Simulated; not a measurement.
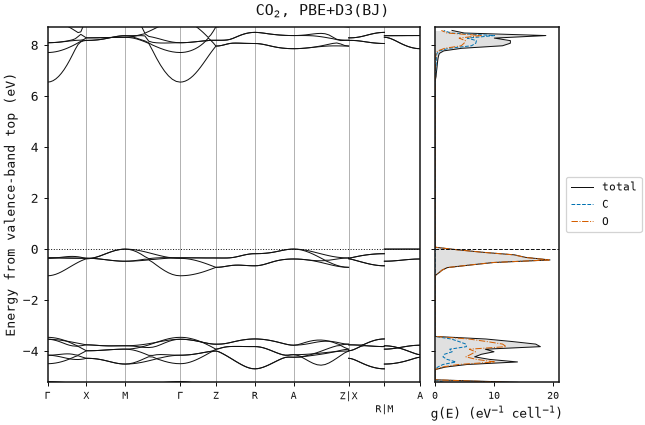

Band structure and density of states. Energies are counted from the top of the valence band. The partial curves are projected on Löwdin-orthogonalised atomic shells.

The material is CO2, space group P4_2/mnm (No. 136), 6 atoms in the cell.

DFT PBE+D3(BJ), scalar-relativistic, plane waves, PAW, no spin polarisation, 6×6×6 k mesh, 420 eV cutoff.

**What does the band structure say about the gap?**

The material is gapped. The gap along this path is 6.55 eV and indirect, from the valence-band top at A to the conduction-band bottom at Γ; the smallest direct gap is 6.89 eV, at Γ.

**How wide is the upper valence band?**

The upper group of valence states starts about 1.0 eV under the valence-band top, with a gap beneath it; it holds about 8 electrons a cell.

**Which states form the top of the valence band?**

By projected weight, the top eV of the valence band is O almost alone.

**How much do the top valence band and the lowest conduction band disperse along the path?**

The top valence band spans 0.4 eV and the lowest conduction band 1.8 eV.

**What are the direct gaps at R, A and Γ?**

The direct gaps are 8.24 eV at R, 7.86 eV at A and 6.89 eV at Γ.

The PBE+D3(BJ) single point behind this (6 atoms in its input) took 50 s (wall time) on one thread (processor not recorded). The program was a development build.
